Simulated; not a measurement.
# LuSb: a relaxation

The task is a relaxation on LuSb. The structure is shown as the input types it.

Computed with an electronic-structure code (DFT, PBEsol, PAW with the program's default frozen-core files, scalar-relativistic; relaxation of cell and atoms, unless a step's input says otherwise).

**What is known from experiment.**

All the values come from films grown by molecular-beam epitaxy on GaSb(001) [1, 2]. The substrate's lattice parameter is about 0.7% larger than that of LuSb [2], so a coherent film would be under slight in-plane tension.

Shubnikov–de Haas (SdH) oscillations at 2 K give Fermi wavevectors for films of two thicknesses. From 40 to 20 monolayers, the hole pocket β at Γ shrinks from 0.1504 to 0.1436 Å⁻¹, while the electron pocket α at X, along its semi-minor axis, barely changes, from 0.112 to 0.1107 Å⁻¹ [1]. The source attributes the change in electronic structure to dimensional confinement [1]. The 40-monolayer values are therefore the ones to set beside a bulk calculation; the thinner film calls for a slab.

Effective masses come from two techniques. Thermal damping of the SdH oscillations gives 0.19 mₑ for α and 0.22 mₑ for β in a 14.2 nm film [2]. These are cyclotron masses, to be compared with a calculated orbital average. Parabolic fits to photoemission bands give masses along single directions: 0.09 and 1.02 mₑ along the minor and major axes of α, 0.26 mₑ for β along [100], and 0.45 and 0.36 mₑ for the hole pocket δ along [100] and [110] [2]. Spin–orbit coupling is essential in calculating the hole masses, since it splits the Sb 5p bands at Γ by several tenths of an eV.

A Bloch–Grüneisen description of the resistivity gives a Debye temperature of 267 K, far below that of single crystals [2]. It comes from a thin film with growth defects and is doubtful as a test of bulk phonons.

Sources

[1] "Controlling magnetoresistance by tuning semimetallicity through dimensional confinement and heteroepitaxy" (2020, arXiv:2002.06167)
[2] "Weak antilocalization in quasi-two-dimensional electronic states of epitaxial LuSb thin films" (2019, arXiv:1902.00048)

The runs below aren't set against these values.

## 1. The structure to begin with

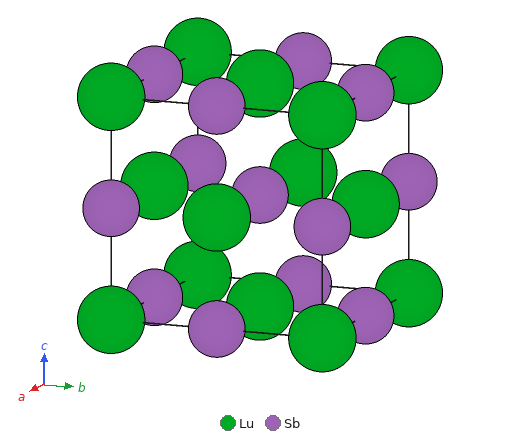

Start, viewed slightly off an axis; lutetium green, antimony purple. Atoms on the faces are drawn again on the opposite ones. The cell drawn here is the conventional one.

Structure file:

```cif
data_structure
_symmetry_space_group_name_H-M 'Fm-3m'
_symmetry_Int_Tables_number 225
_cell_length_a 6.0787
_cell_length_b 6.0787
_cell_length_c 6.0787
_cell_angle_alpha 90.000
_cell_angle_beta 90.000
_cell_angle_gamma 90.000
_cell_volume 224.61
loop_
_atom_site_label
_atom_site_type_symbol
_atom_site_symmetry_multiplicity
_atom_site_Wyckoff_symbol
_atom_site_fract_x
_atom_site_fract_y
_atom_site_fract_z
_atom_site_occupancy
Lu1 Lu 4 a 0.00000 0.00000 0.00000 1
Sb1 Sb 4 b 0.50000 0.00000 0.00000 1
```

## 2. The run

Input file input.yaml:

```yaml
crystal:
  lattice:
    - [0.0, 3.0393308489, 3.0393308489]
    - [3.0393308489, 0.0, 3.0393308489]
    - [3.0393308489, 3.0393308489, 0.0]
  atoms:
    - { symbol: Lu, position: [0.0, 0.0, 0.0] }
    - { symbol: Sb, position: [0.5, 0.5, 0.5] }
kpoints:
  mp_grid: { grid: [10, 10, 10] }
scf:
  occupations: { method: fermi_dirac, width: 0.1 }
  max_iter: 100
hamiltonian:
  xc: pbesol
  pseudopotentials: { kind: paw }
relax:
  f_tol: 0.002
  max_steps: 80
  cell: {}
output:
  forces: true
  stress: true
  write_density: true
  write_potential: true
  elf: true
  volumetric_format: npy
magnetization:
  spin_polarized: true
  initial_magnetization: 40
```

Command:

```
> dft run input.yaml --threads 1 --pin off --max-ram 3072MiB --backend cpu --events-out ev --progress --plain --runs-dir out
```

Output, shortened:

```text
Warning: where an SCF of this run starts from atoms to list the orders of its open shells, Lu (site 0, from 0) starts with 0.04 μB on its 4f shell and 1.04 μB on its 5d shell, in the place of the 20.00 μB that the deck gives it: its open shells can hold no more by Hund's first rule. To [...]
Pseudopotentials: kind: paw
Pseudopotential: Lu, paw, valence charge 25, recommended cutoff 420 eV (normal), Lu.paw
Pseudopotential: Sb, paw, valence charge 15, recommended cutoff 420 eV (normal), Sb.paw
Functional definition: PBEsol
[...]
Crystal: 2 atoms, lattice volume = 56.152 Å³
Basis set: ecut = 420 eV, 1067 PW (Γ), exchange–correlation on 60×60×60 points (8 copies of the dense FFT grid, shifted against one another)
Bands: 48, of which v1, the nominal top of the filled ones, is band 20 counted from 1 (19 counted from 0)
Symmetry: 48 space group operations
Space group: Fm-3m (ITA 225), of the structure as read, at distance tolerance 3.8e-5 Å
Magnetic group: BNS 225.116 (UNI 1618), of the structure as read, at distance tolerance 3.8e-5 Å
k-points: 47 of 1000
[...]
Starting moments: Σ|m| = 40 μB on 2 of 2 sites
[...]
SCF iter   1: F=—  HF=-21019.540477 eV  |F-HF|=—  |Δ(HF+E_count)|=         —  Δρ=4.20e-2 (↑4.20e-2 ↓4.17e-2)  dr2=1.75e0  dr2_m=6.20e-1  M=0.606 μB ∫|m|=0.652 μB  β_m=0.30  ethr=3.10e-3  ⟨swp⟩=12.8  Hψ=26021  notcnv=0  defer=3
[...]
spin=Collinear: Kerker preconditioning applied to the charge; magnetization (m = ρ↑ − ρ↓) channel mixes plain (no charge-response kernel on spin).
[...]
WARN: the starting moments were not kept: the SCF closed with an absolute magnetisation of 6.2e-7 μB, where they sum to 40 μB in size (2 sites). That is at most 0.1 of that sum. Measured as dr2_m measures the in/out step, that magnetisation stands 2.1e-14 eV from none, at or under the [...]
relax step   5: F+E_penalty+E_count = -21021.63027357 eV  Δ(F+E_penalty+E_count) = +5.594e-4 eV  max|allowed force component| = 2.025e-29 eV/Å  Δτ_max = 0.0000 Å  P = -0.010 GPa  Ω = 53.886 Å³  stress off target by 1.02e-2 GPa  SCF on the basis re-selected at this cell (its energy is not [...]
SCF converged after 7 iterations
Magnetization: -0.0000 μB (20.0000 up, 20.0000 down)
Absolute magnetization: 0.0000 μB (∫|ρ↑−ρ↓|, with the PAW one-centre terms)
Spin contamination: 0.0000 ħ² per cell (⟨S²⟩ above its minimum at these occupations)
Per-site moments (μB) at R_I (Å): [(-1.0816953549726763e-9, 1.236630362342522), (1.9655198860576772e-9, 1.236630362342522)]
Free energy (F): -21021.630274 eV
[...]
E sigma→0 (E₀):  -21021.625417 eV
Entropy (-TS):   -0.009714 eV (-4.857 meV/atom)
Fermi energy:    12.847738 eV
[...]
--- Forces (eV/Å), atoms counted from 1 ---
  atom   1  Lu     0.00000000    -0.00000000     0.00000000
  atom   2  Sb     0.00000000    -0.00000000    -0.00000000
[...]
--- Stress (GPa, compression-positive) ---
       -0.010198      -0.000000      -0.000000
       -0.000000      -0.010198      -0.000000
       -0.000000      -0.000000      -0.010198
  P = ⅓ Tr σ = -0.0102 GPa (-0.102 kbar)
--- Band table (eV; the first three rows and the last of 94) ---
[...]
--- Relaxed structure (4 steps of the walk, 4 accepted, 1 SCFs on fresh bases) ---
  F+E_penalty+E_count = -21021.63027357 eV   max|allowed force component| = 2.025e-29 eV/Å   (the final SCF, on the basis selected at the relaxed cell)
  cell:  # Å, volume = 53.8862 Å³
    - [-1.2684891386443266e-35, 2.9978917874970232, 2.9978917874970232]
    - [2.9978917874970232, -3.515806702697957e-33, 2.9978917874970232]
    - [2.9978917874970232, 2.9978917874970232, -3.693609336891346e-34]
  atoms:
    - { symbol: Lu, position: [-5.610611533646859e-36, 2.3102518079527786e-36, 4.9505395883740785e-36] }
    - { symbol: Sb, position: [0.5, 0.5, 0.5] }
```

Run time: 40 s. Hardware: 1 thread of Intel Xeon 6975P-C (Granite Rapids), shared host; peak memory 0.56 GiB.

## 3. Can this be trusted?

This run ends as converged, with warnings (given moment on shells, seeded moment not kept). Its log warns: «where an SCF of this run starts from atoms to list the orders of its open shells, Lu (site 0, from 0) starts with 0.04 μB on its 4f shell and 1.04 μB on its 5d shell ...»

Look at the input: magnetization.spin_polarized is true; magnetization.initial_magnetization is 40. The risk: unrealistic starting moment. The run ends with a total moment of 0.00 μB. The run converged, but that does not make its result sound.

To check: delete magnetization.spin_polarized and magnetization.initial_magnetization (the default then holds).

## 4. Second run, to compare

Other changes include scf.max_iter.

input.yaml: that of step 2 with these lines changed.

```diff
@@ -12,3 +12,2 @@
   occupations: { method: fermi_dirac, width: 0.1 }
-  max_iter: 100
 hamiltonian:
@@ -27,4 +26 @@
   volumetric_format: npy
-magnetization:
-  spin_polarized: true
-  initial_magnetization: 40
```

Command:

```
> dft run input.yaml --threads 1 --pin off --max-ram 3072MiB --backend cpu --events-out ev --progress --plain --runs-dir out
```

The main lines of its log:

```text
[...]
Basis set: ecut = 420 eV, 1067 PW (Γ), exchange–correlation on 60×60×60 points (8 copies of the dense FFT grid, shifted against one another)
[...]
k-points: 47 of 1000
[...]
SCF iter   1: F=—  HF=-21021.615812 eV  |F-HF|=—  |Δ(HF+E_count)|=         —  Δρ=2.59e-3  dr2=3.40e-3  ethr=1.77e-3  ⟨swp⟩=5.1  Hψ=5330  notcnv=0
preconditioner: auto → Kerker (q_TF=auto, 2.578 Å⁻¹)  [metal: Δε(μ)=0.092 eV  Ē_g=17.252 eV  σ=0.100 eV  W_gap=0.22  n_scr=14 (ndim 8)  ℏωp=30.5 eV  f_vac=0.000  D(μ)=0.31/eV (n_scr^D=0)]
SCF iter   2: F=—  HF=-21021.611925 eV  |F-HF|=—  |Δ(HF+E_count)|=   3.89e-3  Δρ=1.53e-3  dr2=1.44e-3  ethr=8.51e-6  ⟨swp⟩=2.7  Hψ=2901  notcnv=0
[...]
relax step   1: F+E_penalty+E_count = -21021.61133101 eV  Δ(F+E_penalty+E_count) = +0.000e0 eV  max|allowed force component| = 2.090e-29 eV/Å  Δτ_max = 0.0000 Å  P = -2.578 GPa  Ω = 56.152 Å³  (7 SCF iters, dr2 threshold 1.00e-7 eV, accepted)
[...]
Basis set: ecut = 420 eV, 965 PW (Γ), exchange–correlation on 60×60×60 points (8 copies of the dense FFT grid, shifted against one another)
[...]
relax step   2: F+E_penalty+E_count = -21021.61926384 eV  Δ(F+E_penalty+E_count) = -7.933e-3 eV  max|allowed force component| = 2.468e-29 eV/Å  Δτ_max = 0.0000 Å  P = +2.325 GPa  Ω = 52.179 Å³  energy of the carried Pulay correction = +1.037e-3 eV  (8 SCF iter
[...]
relax step   3: F+E_penalty+E_count = -21021.63075891 eV  Δ(F+E_penalty+E_count) = -1.150e-2 eV  max|allowed force component| = 1.111e-28 eV/Å  Δτ_max = 0.0000 Å  P = -0.137 GPa  Ω = 53.990 Å³  energy of the carried Pulay correction = +5.551e-4 eV  (8 SCF iter
[...]
relax step   4: F+E_penalty+E_count = -21021.63083295 eV  Δ(F+E_penalty+E_count) = -7.404e-5 eV  max|allowed force component| = 2.551e-29 eV/Å  Δτ_max = 0.0000 Å  P = -0.007 GPa  Ω = 53.886 Å³  energy of the carried Pulay correction = +5.824e-4 eV  (5 SCF iter
[...]
SCF iter   6: F=—  HF=-21021.630274 eV  |F-HF|=—  |Δ(HF+E_count)|=  2.55e-11  Δρ=2.40e-7  dr2=4.67e-11  ethr=1.00e-12  ⟨swp⟩=2.4  Hψ=2154  notcnv=0
SCF iter   7: F=-21021.630274 eV  HF=-21021.630274 eV  |F-HF|=7.28e-12  |Δ(HF+E_count)|=  3.64e-12  Δρ=9.71e-8  dr2=8.37e-12  ethr=1.00e-12  ⟨swp⟩=8.5  Hψ=7980  notcnv=0
[...]
relax step   5: F+E_penalty+E_count = -21021.63027361 eV  Δ(F+E_penalty+E_count) = +5.593e-4 eV  max|allowed force component| = 2.235e-29 eV/Å  Δτ_max = 0.0000 Å  P = -0.010 GPa  Ω = 53.886 Å³  stress off target by 1.00e-2 GPa  SCF on the basis re-selected at 
[...]
SCF converged after 7 iterations
Free energy (F): -21021.630274 eV
[...]
E sigma→0 (E₀):  -21021.625417 eV
[...]
Fermi energy:    12.847772 eV
[...]
  P = ⅓ Tr σ = -0.0100 GPa (-0.100 kbar)
[...]
--- Relaxed structure (4 steps of the walk, 4 accepted, 1 SCFs on fresh bases) ---
[...]
```

Wall time 12 s (1 thread of Intel Xeon 6975P-C (Granite Rapids), shared host); peak memory 0.45 GiB.

Axes a, b and c in the maps are those of this run's conventional cell (a, b, c = 5.996, 5.996, 5.996 Å).

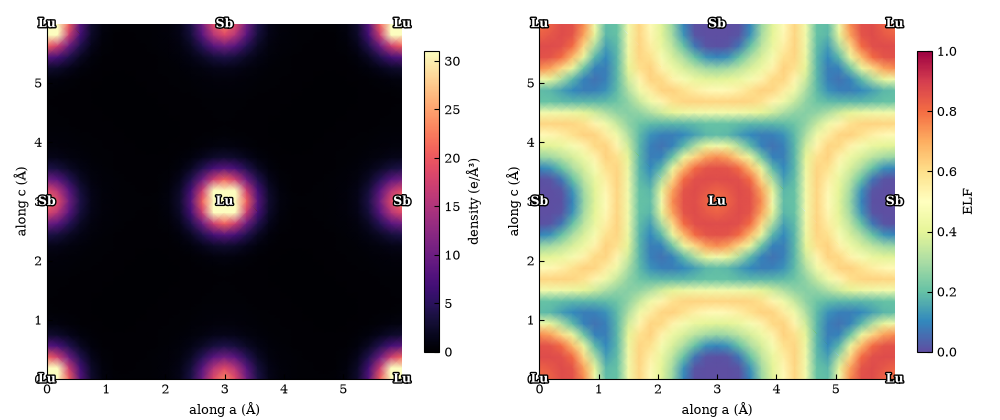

Density (left) and ELF (right) in a lattice plane of the grid's cell (edges 6.00 and 6.00 Å, at 0.000 of the third edge), which holds Lu and Sb. Only atoms in the plane are labelled; the density scale stops at 31.02 e/Å³. Both are smooth fields of the valence electrons: close to the nuclei they are not physical.

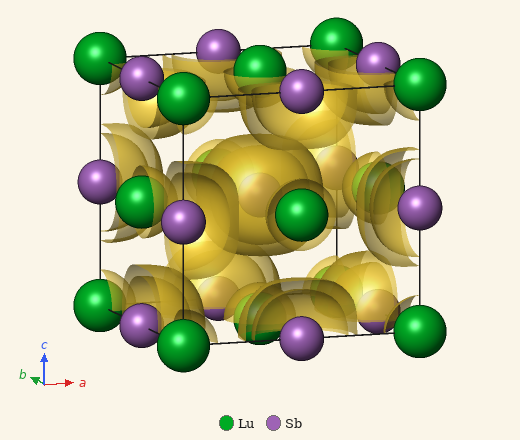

Surface of ELF = 0.56, drawn in one cell.

Outside the cores ELF peaks at 0.63 beside Sb, off the lines to its neighbours, 1.4 Å from Sb; 0.62 on the Sb–Lu line, 1.4 Å from Sb.

| run | ending | energy change | pressure (GPa) | gap (eV) | force (eV/Å) | cycles | time |
| --- | --- | --- | --- | --- | --- | --- | --- |
| first try | converged | 0.0 meV/atom | 0.0 | 0.00 | 0.00 | 46 | 40 s |
| second try | converged | 0 | 0.0 | 0.00 | 0.00 | 35 | 12 s |

## 5. Outcome

```
                           quantity                                          value
                          first try                                      converged
                 setting under test  spin_polarized true, initial_magnetization 40
                         second try                                      converged
energy (zero set by the potentials)                                 -21021.6303 eV
                           pressure                                      -0.01 GPa
                    gap on the mesh                      none (metal on this mesh)
                      largest force                                     0.000 eV/Å
```

**Reading.** Both runs end at the same energy: the doubtful setting did not spoil the result here, but it cost 46 cycles against 35.
